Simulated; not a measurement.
# Relaxation around Sb on the Ca site in CaF₂

Sb on the Ca site in CaF₂, a crystal with space group Fm3̄m: charge state +2, in a supercell of 81 atoms whose total spin moment was set to 1 μB. The atoms were relaxed with PBEsol.

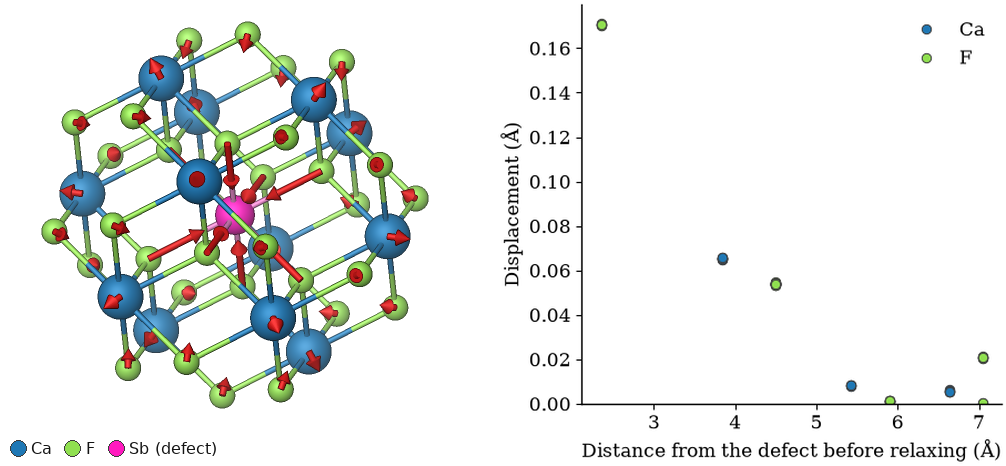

Left: the surroundings of the defect before relaxing, with arrows 9 times as long as the displacements. Right: how far each other atom moves.

The nearest neighbours of the Sb atom are eight F. Their distance from it shrinks from 2.35 to 2.18 Å on average. The largest displacement of another atom is 0.17 Å; beyond 5.7 Å, half the shortest distance between a defect and its periodic image, no atom moves by more than 0.03 Å.

Run time: 4.5 min on 4 threads of Arm Neoverse V2, shared host (relaxation of atoms, PBEsol, spin-polarised, Ca26SbF54, 81 atoms, charge +2, k-mesh 1×1×1, cutoff 420 eV).
